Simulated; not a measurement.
**Run report: C$_{4}$H$_{3}$B, single-point calculation**

- system: C$_{4}$H$_{3}$B
- method: RKS PBE0-D4/def2-TZVPP

The geometry comes from this level: PBE0-D4/def2-TZVP.

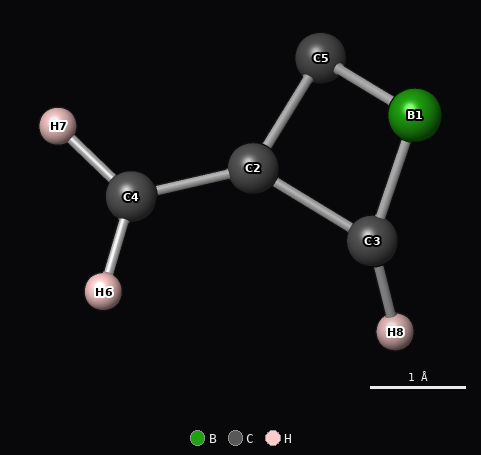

Figure 1. The input geometry (ball-and-stick view, seen on its broad side; atoms are numbered from 1 in the order of the input). Bond lengths as drawn: B–C 1.43 to 1.47 Å, C–C 1.34 to 1.50 Å and C–H 1.08 Å.

## The input
```yaml
crystal:
  periodic: [false, false, false]
  atoms:
    - {symbol: B, position_ang: [0.014562, -0.056491, 1.886584]}
    - {symbol: C, position_ang: [-0.223671, 0.010193, 0.089046]}
    - {symbol: C, position_ang: [1.003794, 0.164990, 0.880714]}
    - {symbol: C, position_ang: [-0.499847, -0.388292, -1.160451]}
    - {symbol: C, position_ang: [-0.990339, 0.736764, 1.155246]}
    - {symbol: H, position_ang: [0.287692, -0.726041, -1.822020]}
    - {symbol: H, position_ang: [-1.506035, -0.301781, -1.549474]}
    - {symbol: H, position_ang: [1.951310, 0.617901, 0.631018]}
basis:
  gaussian: {orbitals: def2-TZVPP}
hamiltonian: {xc: pbe0, dispersion: d4}
output: {orbitals: {seedname: orbitals}}
```

Hardware: 2 threads of Arm Neoverse V1, 23 GiB of memory available, shared host.

Launched with:
```bash
dft run in.yaml --threads 2 --pin off --events-out ev --progress --plain --max-ram 4352MiB
```

## The program's output
```
Functional definition: PBE0
  name "PBE0"
  cite "Adamo & Barone, J. Chem. Phys. 110, 6158 (1999) doi:10.1063/1.478522"
  cite "Perdew, Burke & Ernzerhof, Phys. Rev. Lett. 77, 3865 (1996) doi:10.1103/PhysRevLett.77.3865"
  parent pbe
  parameter a = 0.25
  parameter kappa = 0.804
  parameter beta = 0.06672455060314922
  exchange = (1 - a)*pbe_x(kappa = kappa, mu = beta*pi^2/3) + a*exact_x
  correlation = pbe_c(beta = beta)
1066 factors; their error is unknown
mean field evaluation 1: about -4852.1530 eV, gradient 5.9e1 eV
mean field evaluation 2: about -4826.3175 eV, gradient 1.1e2 eV
mean field evaluation 4: about -4861.1666 eV, gradient 9.9e0 eV
mean field evaluation 8: about -4861.4339 eV, gradient 3.2e-1 eV
mean field evaluation 16: about -4861.4361 eV, gradient 1.8e-4 eV
mean field -4861.43610661 eV, -178.6544817180 hartree, gradient 2.2e-5 eV, S^2 0.000000; 0 other end points of the search recorded, 0 dependent functions left out
reference -4861.43613601 eV, -178.6544827985 hartree; 16, 16 occupied and 181, 181 virtual orbitals, 1066 factors
Total energy: -4861.56903101 eV, -178.6593665997 hartree
```

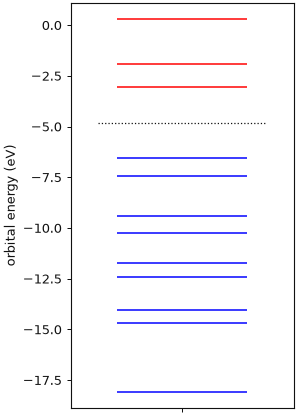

Figure 2. Orbital energies near the frontier; the dotted line parts filled from empty levels, and levels within 0.02 eV of each other stand side by side. Highest filled −6.55 eV, lowest empty −3.07 eV, 3.48 eV apart.

## Results in brief

| quantity | value |
| --- | --- |
| outcome | converged |
| total energy | −4861.5690 eV |
| mean-field energy | −4861.4361 eV |
| dispersion energy | −0.1329 eV |
| SCF solution under orbital rotations | stable |
| HOMO | −6.55 eV |
| LUMO | −3.07 eV |
| wall time | 2.7 s (CPU time 5.2 s) |
| peak memory | 0.33 GiB |
